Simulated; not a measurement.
## Where the muon stops in K2MoO4

Wanted: stable muon positions in K2MoO4, their energies and their couplings to electrons and nuclei. The muon is a hydrogen atom in the runs.

Method: DFT, PBE, plane-wave PAW, PAW set soft_2, spin-polarised where the cell is neutral, scalar-relativistic.

### Step 1. Set-up

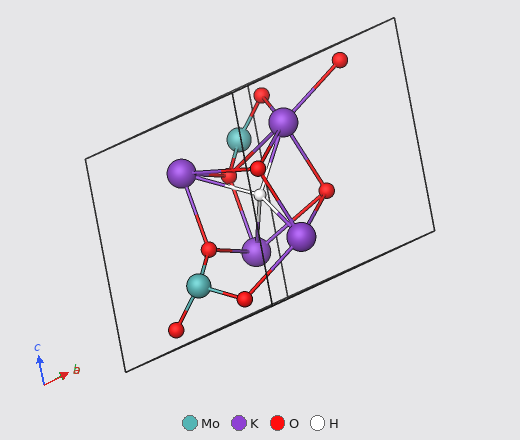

The cell as given, from a free direction (molybdenum teal, potassium purple, oxygen red, hydrogen white).

The cell holds 15 atoms: 2 Mo, 4 K, 8 O and 1 H. Its edges and angles: a = 6.081 Å, b = 6.882 Å, c = 7.538 Å, α = 67.1°, β = 90.0°, γ = 63.8°. It derives from K2MoO4. Nearest the centre at fractional (0.286, -0.007, 0.497): H15 at 0.00 Å, O13 at 2.25 Å, O14 at 2.31 Å, K4 at 2.40 Å, O12 at 2.45 Å, K3 at 2.47 Å, O11 at 2.53 Å, K5 at 2.63 Å. The cell carries charge +1.

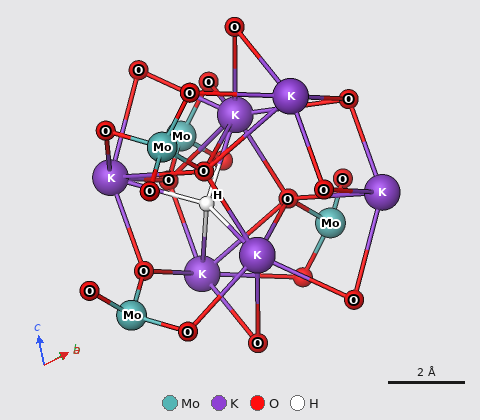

The atoms within 5 Å of the centre.

### Step 2. Start at (0.286, -0.007, 0.497), cell charge +1

The muon is put into a void, 2.25 Å from the nearest atom. The cell has one electron fewer, as for a bare positive muon.

File input.yaml:

```yaml
crystal:
  lattice:
    - [0.0, 6.081, 0.0]
    - [-6.174, 3.0405, 0.0]
    - [-3.27366332, 0.0, 6.79003479]
  atoms:
    - { symbol: Mo, position: [0.82442, 0.35116, 0.77329] }
    - { symbol: Mo, position: [0.17558, 0.64884, 0.22671] }
    - { symbol: K, position: [0.4906, 0.0188, 0.7648] }
    - { symbol: K, position: [0.5094, 0.9812, 0.2352] }
    - { symbol: K, position: [0.1547, 0.6906, 0.745] }
    - { symbol: K, position: [0.8453, 0.3094, 0.255] }
    - { symbol: O, position: [0.9096, 0.714, 0.0785] }
    - { symbol: O, position: [0.6236, 0.286, 0.9215] }
    - { symbol: O, position: [0.0904, 0.286, 0.9215] }
    - { symbol: O, position: [0.3764, 0.714, 0.0785] }
    - { symbol: O, position: [0.9122, 0.1756, 0.6382] }
    - { symbol: O, position: [0.0878, 0.8244, 0.3618] }
    - { symbol: O, position: [0.6667, 0.6666, 0.6176] }
    - { symbol: O, position: [0.3333, 0.3334, 0.3824] }
    - { symbol: H, position: [0.28598, -0.00654, 0.49705] }
total_charge: 1
kpoints:
  mp_grid: { grid: [2, 2, 2] }
scf:
  lower_state_search: "off"
  occupations: { method: fermi_dirac, width: 0.02 }
hamiltonian:
  xc: pbe
output:
  efg:
    contact_densities: true
    quadrupole_moments_barn: { Mo: -0.022, K: 0.0603, O: -0.02558 }
  forces: true
# [... lines on directions and stored grids left out ...]
relax:
  f_tol: 0.03
  max_steps: 35
```

The run is started by

```
dft run input.yaml --threads 4 --pin off --max-ram 8192MiB --backend cpu --events-out ev --progress --plain --runs-dir out
```

Numbers of over 12 decimals in the logs are rounded to 6 here.

What it wrote:

```text
Mo: output.efg is read without spin–orbit coupling, which moves field gradients at and beside such atoms by some per cent and up to a factor of two; PAW files take it under magnetization.noncollinear and magnetization.spin_orbit
Engine: dft, aarch64-unknown-linux-gnu
Pseudopotentials: kind: paw
Pseudopotential: Mo, paw, valence charge 14, recommended cutoff 420 eV (normal), Mo.paw
Pseudopotential: K, paw, valence charge 9, recommended cutoff 420 eV (normal), K.paw
Pseudopotential: O, paw, valence charge 6, recommended cutoff 420 eV (normal), O.paw
Pseudopotential: H, paw, valence charge 1, recommended cutoff 420 eV (normal), H.paw
Functional definition: PBE
  parameter kappa = 0.804
  parameter beta = 0.066725
  exchange = pbe_x(kappa = kappa, mu = beta*pi^2/3)
  correlation = pbe_c(beta = beta)
Crystal: 15 atoms, lattice volume = 254.926 Å³
Basis set: ecut = 420 eV, 4987 PW (Γ), exchange–correlation on 90×96×108 points (8 copies of the dense FFT grid, shifted against one another)
Bands: 71, of which v1, the nominal top of the filled ones, is band 56 counted from 1 (55 counted from 0)
Symmetry: 1 space group operations
Space group: P1 (ITA 1), of the structure as read, at distance tolerance 6.3e-5 Å
k-points: 8
Non-local potential: Mo, projectors of the file, l = 0: 3, l = 1: 2, l = 2: 2, l = 3: 1
Non-local potential: K, projectors of the file, l = 0: 3, l = 1: 2, l = 2: 2
Non-local potential: O, projectors of the file, l = 0: 2, l = 1: 2, l = 2: 1
Non-local potential: H, projectors of the file, l = 0: 2, l = 1: 1
PAW form: soft (Blöchl's): semilocal exchange-correlation on the pseudo side does not see the compensation charge
PAW one-centre angular grid: Mo, 590 points (default); XC on 64 Gauss nodes
PAW one-centre angular grid: K, 110 points (default); XC on 64 Gauss nodes
PAW one-centre angular grid: O, 110 points (default); XC on 64 Gauss nodes
PAW one-centre angular grid: H, 110 points (default); XC on 64 Gauss nodes
Initial density: superposition of atomic densities (neutral atoms scaled as one to the charged cell's electrons: chi_scale 0, normalization atom), corrected by the library's trained network
Initial wavefunctions: pseudopotential atomic-orbital guess
Functional: x = pbe(κ = 0.804, μ = 0.219515), c = pbe(β = 0.066725)
SCF iter   1: F=—  HF=-20631.729884 eV  |F-HF|=—  |Δ(HF+E_count)|=         —  Δρ=3.57e-2  dr2=7.04e0  ethr=1.77e-3  ⟨swp⟩=5.9  Hψ=2255  notcnv=0  defer=9
preconditioner: auto → Resta (q_TF=auto, 2.379 Å⁻¹)  ε∞=3.9  [insulator: Δε(μ)=2.510 eV  Ē_g=12.760 eV  σ=0.020 eV  W_gap=1.00  n_scr=60 (ndim 8)  ℏωp=21.8 eV  f_vac=0.096  D(μ)=0.00/eV (n_scr^D=0)  ε∞_Penn≈3.9]
[...]
NSCF: frozen V_eff on 8 k-points
[...]
SCF converged after 9 iterations
Free energy (F): -20634.609297 eV
Harris-Foulkes:  -20634.609297 eV  (|F-HF|=1.19e-8)
Internal energy: -20634.609297 eV  (E = F + TS)
E sigma→0 (E₀):  -20634.609297 eV
Fermi energy:    5.466486 eV
[...]
--- Forces (eV/Å), atoms counted from 1 ---
  atom   1  Mo     0.02460193    -0.02472711     0.01506384
  atom   2  Mo    -0.00821825    -0.00563697    -0.01479354
  atom   3  K     -0.00221186    -0.00069438     0.00490357
  atom   4  K     -0.00251018     0.00053032    -0.01102969
  atom   5  K      0.00057801     0.00558087    -0.00590706
  atom   6  K     -0.00126010     0.00146245    -0.00135649
  atom   7  O     -0.00551388     0.00380064     0.01236242
  atom   8  O     -0.00459562     0.02472194    -0.01993143
[...]
atom  12  O     -0.00343404    -0.00416297     0.00829565
  atom  13  O     -0.00557425    -0.01469141     0.00045555
  atom  14  O      0.01193895     0.00375906     0.01087594
  atom  15  H      0.01805498     0.02491156     0.01603136
  max |Σ_I F_I| component: 2.10e-5 eV/Å
--- PAW observables at the nuclei: V_zz in 10²¹ V/m², potentials from the cell's mean, atoms counted from 1 ---
[...]
atom  14  O  V_zz =    -0.946566   η = 0.8835   by run symmetry: allowed   C_q = +0.5855 MHz
            electrostatic potential = -620.377849 V   contact ρ = 2159.456328 e/Å³
  atom  15  H  V_zz =    +1.472856   η = 0.0911   by run symmetry: allowed
            electrostatic potential = -36.965286 V   contact ρ = 2.436918 e/Å³
--- Band table (eV; the first three rows and the last of 8) ---
  k-point 0: bands = [... 52 lower, 3.0229, 3.2467, 3.3091, 3.4768, 7.4711, 7.5876, 8.1060, 8.3089, ... 11 higher]
  k-point 1: bands = [... 52 lower, 3.0430, 3.2473, 3.3063, 3.4807, 7.4709, 7.6082, 8.1295, 8.2874, ... 11 higher]
  k-point 2: bands = [... 52 lower, 2.9949, 3.2456, 3.3372, 3.4677, 7.5430, 7.6694, 8.2160, 8.3125, ... 11 higher]
  k-point 7: bands = [... 52 lower, 3.0748, 3.1910, 3.3355, 3.4053, 7.4930, 7.7703, 8.1422, 8.3463, ... 11 higher]
--- Relaxed structure (18 steps of the walk, 18 accepted, 0 SCFs on fresh bases) ---
  F+E_penalty+E_count = -20634.60929750 eV   max|allowed force component| = 2.491e-2 eV/Å
  atoms:
    - { symbol: Mo, position: [0.787471, 0.370628, 0.762739] }
    - { symbol: Mo, position: [0.203353, 0.654469, 0.240391] }
    - { symbol: K, position: [0.454387, 0.039240, 0.754617] }
    - { symbol: K, position: [0.495449, 1.022866, 0.209454] }
    - { symbol: K, position: [0.114233, 0.711961, 0.769862] }
    - { symbol: K, position: [0.857638, 0.326387, 0.253831] }
    - { symbol: O, position: [0.907358, 0.744295, 0.110842] }
    - { symbol: O, position: [0.585025, 0.296231, 0.903907] }
    - { symbol: O, position: [0.037838, 0.331624, 0.913372] }
    - { symbol: O, position: [0.385292, 0.722396, 0.067404] }
    - { symbol: O, position: [0.905905, 0.187008, 0.640388] }
    - { symbol: O, position: [0.182946, 0.807806, 0.395246] }
    - { symbol: O, position: [0.593657, 0.698353, 0.587140] }
    - { symbol: O, position: [0.354979, 0.338432, 0.379073] }
    - { symbol: H, position: [0.420449, -0.258237, 0.508784] }
```

Wall time 87 s (4 threads of Arm Neoverse N1, shared host); peak memory 0.81 GiB; 5.3 min of CPU time.

Relaxation path:

```
step  energy less that of the first step (eV)  largest force component (eV/Å)
   1                                   0.0000                          1.4933
   2                                  -0.4917                          1.0394
   3                                  -0.9668                          2.0794
   4                                  -1.8530                          3.3215
   5                                  -3.2150                          3.5080
   6                                  -3.6310                          3.9027
   7                                  -3.9837                          1.0289
   8                                  -4.0918                          1.0341
   9                                  -4.2467                          1.0121
  10                                  -4.4028                          0.8293
  11                                  -4.5358                          0.7028
  12                                  -4.6364                          0.4627
  13                                  -4.6516                          0.2410
  14                                  -4.6604                          0.0972
  15                                  -4.6623                          0.0566
  16                                  -4.6631                          0.0278
  17                                  -4.6638                          0.0355
  18                                  -4.6644                          0.0249
```

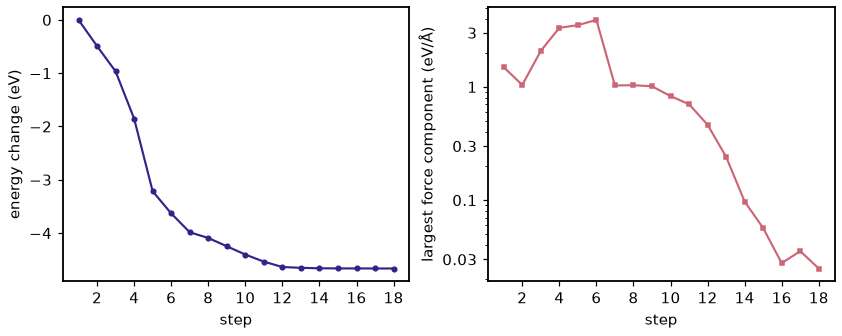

Energy and largest force along the relaxation.

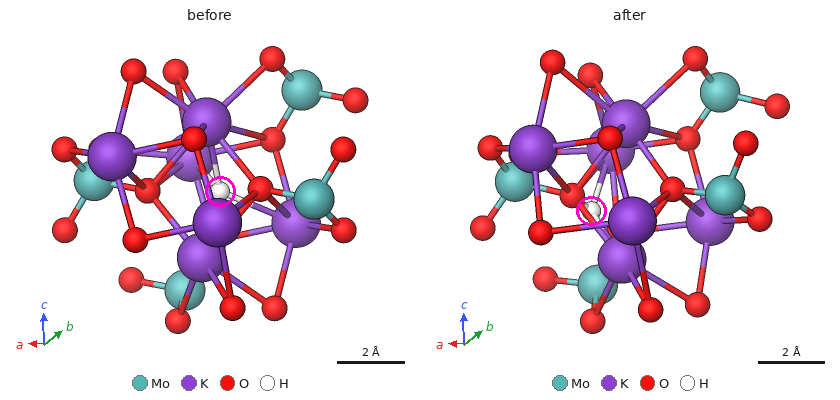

Before and after: the atoms that start within 5 Å of the centre. H15, which moves most, is ringed if it is among them.

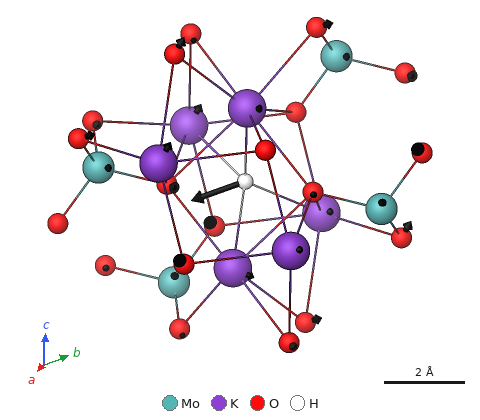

Displacements in the relaxation near the centre, scaled; the longest in the cell stands for 1.52 Å.

The atoms that moved most (Å):

```
atom      dx      dy      dz  length
 H15   1.516   0.052   0.080   1.519
 O12  -0.007   0.528   0.227   0.575
 O13  -0.096  -0.348  -0.207   0.416
  O7  -0.293   0.078   0.220   0.374
  K5  -0.213  -0.181   0.169   0.327
  O9  -0.255  -0.181  -0.055   0.318
  K4  -0.173   0.042  -0.175   0.249
  O8  -0.006  -0.203  -0.119   0.236
```

Final coordinates:

```cif
data_structure
_symmetry_space_group_name_H-M 'P 1'
_symmetry_Int_Tables_number 1
_cell_length_a 6.0810
_cell_length_b 6.8821
_cell_length_c 7.5380
_cell_angle_alpha 67.070
_cell_angle_beta 90.000
_cell_angle_gamma 63.781
_cell_volume 254.93
loop_
_atom_site_label
_atom_site_type_symbol
_atom_site_fract_x
_atom_site_fract_y
_atom_site_fract_z
_atom_site_occupancy
Mo1 Mo 0.78747 0.37063 0.76274 1
Mo2 Mo 0.20335 0.65447 0.24039 1
K3 K 0.45439 0.03924 0.75462 1
K4 K 0.49545 0.02287 0.20945 1
K5 K 0.11423 0.71196 0.76986 1
K6 K 0.85764 0.32639 0.25383 1
O7 O 0.90736 0.74430 0.11084 1
O8 O 0.58502 0.29623 0.90391 1
O9 O 0.03784 0.33162 0.91337 1
O10 O 0.38529 0.72240 0.06740 1
O11 O 0.90590 0.18701 0.64039 1
O12 O 0.18295 0.80781 0.39525 1
O13 O 0.59366 0.69835 0.58714 1
O14 O 0.35498 0.33843 0.37907 1
H15 H 0.42045 0.74176 0.50878 1
```

Nearest to the muon at the end: O 1.06 Å, O 1.46 Å, Mo 2.51 Å, K 2.53 Å, K 2.72 Å, Mo 2.80 Å. The second moment of the nuclear dipoles gives a zero-field width Δ of 0.026 μs⁻¹.

### Step 3. Start at (0.286, -0.007, 0.497), neutral cell

The muon is put into a void, 2.25 Å from the nearest atom. The cell keeps the electron, as for muonium.

input.yaml: that of step 2 with these lines changed.

```diff
@@ -20,4 +20,5 @@
     - { symbol: O, position: [0.3333, 0.3334, 0.3824] }
-    - { symbol: H, position: [0.28598, -0.00654, 0.49705] }
-total_charge: 1
+    - { symbol: H, position: [0.28598, -0.00654, 0.49705], spin: 0.8 }
+magnetization:
+  spin_polarized: true
 kpoints:
```

What it wrote:

```text
[...]
Crystal: 15 atoms, lattice volume = 254.926 Å³
Basis set: ecut = 420 eV, 4987 PW (Γ), exchange–correlation on 90×96×108 points (8 copies of the dense FFT grid, shifted against one another)
Bands: 72, of which v1, the nominal top of the filled ones, is band 57 counted from 1 (56 counted from 0)
Symmetry: 1 space group operations
[...]
k-points: 8
[...]
Starting moments: Σ|m| = 0.8 μB on 1 of 15 sites
[...]
SCF iter   1: F=—  HF=-20641.627348 eV  |F-HF|=—  |Δ(HF+E_count)|=         —  Δρ=5.19e-2 (↑5.19e-2 ↓5.07e-2)  dr2=5.83e1  dr2_m=5.33e-2  M=1.000 μB ∫|m|=1.009 μB  β_m=0.30  ethr=3.10e-3  ⟨swp⟩=8.4  Hψ=5275  notcnv=0  defer=9
[...]
spin=Collinear: Resta preconditioning applied to the charge; magnetization (m = ρ↑ − ρ↓) channel mixes plain (no charge-response kernel on spin).
[...]
--- Relaxed structure (6 steps of the walk, 6 accepted, 0 SCFs on fresh bases) ---
  F+E_penalty+E_count = -20626.18397093 eV   max|allowed force component| = 2.274e-2 eV/Å
  atoms:
    - { symbol: Mo, position: [0.826072, 0.351266, 0.773307] }
    - { symbol: Mo, position: [0.178705, 0.648695, 0.226195] }
    - { symbol: K, position: [0.500801, 0.020864, 0.767564] }
    - { symbol: K, position: [0.523593, 0.979607, 0.231377] }
    - { symbol: K, position: [0.145490, 0.683338, 0.751528] }
    - { symbol: K, position: [0.832957, 0.316159, 0.248654] }
    - { symbol: O, position: [0.910810, 0.706821, 0.075923] }
    - { symbol: O, position: [0.614481, 0.295082, 0.922266] }
    - { symbol: O, position: [0.100962, 0.275361, 0.925963] }
    - { symbol: O, position: [0.379400, 0.723377, 0.074991] }
    - { symbol: O, position: [0.902552, 0.175052, 0.639197] }
    - { symbol: O, position: [0.078597, 0.824476, 0.360778] }
    - { symbol: O, position: [0.684565, 0.664705, 0.614994] }
    - { symbol: O, position: [0.348074, 0.335116, 0.384164] }
    - { symbol: H, position: [0.258921, -0.00645879, 0.500149] }
[key lines of the parts left out:]
SCF converged after 7 iterations
Magnetization: 1.0000 μB (57.0000 up, 56.0000 down)
Free energy (F): -20626.183971 eV
Fermi energy:    5.414858 eV
```

Elapsed: 49 s, on 4 threads; peak memory 0.88 GiB; 3.1 min of CPU time.

Step by step:

```
step  energy less that of the first step (eV)  largest force component (eV/Å)
   1                                   0.0000                          1.3653
   2                                  -0.1117                          0.6854
   3                                  -0.1519                          0.1291
   4                                  -0.1560                          0.0732
   5                                  -0.1574                          0.0334
   6                                  -0.1577                          0.0227
```

The atoms that moved most (Å):

```
atom      dx      dy      dz  length
 H15  -0.011  -0.164   0.021   0.166
 O13   0.020   0.103  -0.018   0.106
 O14  -0.016   0.095   0.012   0.097
  K5   0.023  -0.078   0.044   0.093
  K4   0.022   0.081  -0.026   0.088
  K3  -0.022   0.068   0.019   0.074
  K6  -0.021  -0.055  -0.043   0.073
 O10  -0.046   0.047  -0.024   0.070
```

The relaxed structure:

```xyz
15
Lattice="0.0000 6.0810 0.0000 -6.1740 3.0405 0.0000 -3.2737 0.0000 6.7900" Properties=species:S:1:pos:R:3 pbc="T T T"
Mo   -4.7003    6.0914    5.2508
Mo   -4.7455    3.0591    1.5359
K    -2.6416    3.1088    5.2118
K    -6.8055    6.1625    1.5711
K    -6.6792    2.9624    5.1029
K    -2.7660    6.0265    1.6884
O    -4.6125    7.6877    0.5155
O    -4.8410    4.6339    6.2622
O    -4.7314    1.4512    6.2873
O    -4.7116    4.5066    0.5092
O    -3.1733    6.0207    4.3402
O    -6.2714    2.9848    2.4497
O    -6.1172    6.1839    4.1758
O    -3.3266    3.1356    2.6085
H    -1.5974    1.5549    3.3960
```

Nearest to the muon at the end: O 2.40 Å, O 2.42 Å, O 2.45 Å, O 2.47 Å, K 2.59 Å, K 2.60 Å. The cell keeps 1.00 μB; muon coupling A_iso 4445 MHz.

(Part 1 of 2 ends here.)

[Logs are printed without paths, hosts, clocks, repeated set-up lines and the standing remarks that a program may print on its own settings, such as how far it seeks lower states.]

[Hosts, paths, dates, database ids (printed as entryN), source tags and the programs' standing remarks are cut or masked in the printed files.]
